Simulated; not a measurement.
# Structure of EuCd₂Sb₂

EuCd₂Sb₂, trigonal, space group P3̄m1 (No. 164), a = 4.624 Å and c = 7.279 Å. This is the relaxed structure, by PBEsol with D3(BJ) dispersion.

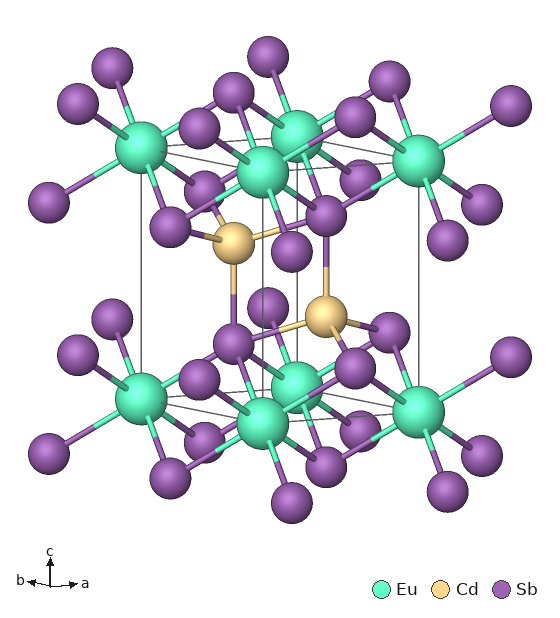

The frame is the conventional cell. Atoms beyond the cell are drawn where they complete the neighbours of those inside.

## Exercises

1. How many Sb atoms surround each Eu, and how are they arranged?
2. How many Sb atoms surround each Cd, and how are they arranged?

## Answers

1. Six Sb, at the corners of an octahedron, 3.18 Å away.
2. Four Sb, at the corners of a tetrahedron, 2.82–2.91 Å away.

Measured cost: 6.1 min on 4 threads of AMD EPYC (Zen 3), shared host (cell relaxation, PBEsol+D3(BJ), spin-polarised, EuCd2Sb2, 5 atoms, k-mesh 12×12×6, cutoff 420 eV).
